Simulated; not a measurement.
# Lattice vibrations of AgBr along high-symmetry lines

AgBr in the cubic space group Fm3̄m; a = 5.841 Å. The plot shows phonons computed with PBE from force constants that density-functional perturbation theory gave on 4 × 4 × 4 wavevectors, at the computed lattice constants. The density of states is smoothed a little.

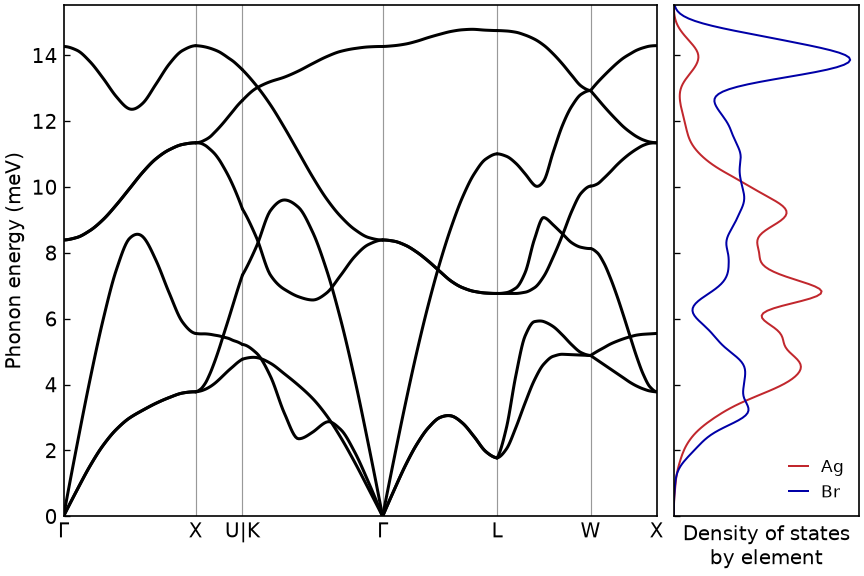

The primitive cell holds two atoms, which makes six branches: three acoustic ones and three optical ones. Half of the modes lie below 7.9 meV. With these modes the heat capacity at 300 K is 99 % of the Dulong–Petit value. The zero-point energy comes to 12.3 meV per atom. The LO–TO splitting is included. It puts the highest mode at Γ, approached from X, at 14.3 meV; without it all modes there would lie at 8.4 meV or below.

Measured cost: 3.2 min on 2 threads of Arm Neoverse V2, shared host (DFPT phonons, PBE, AgBr, 2 atoms, k-mesh 8×8×8, cutoff 420 eV, q-mesh 4×4×4).
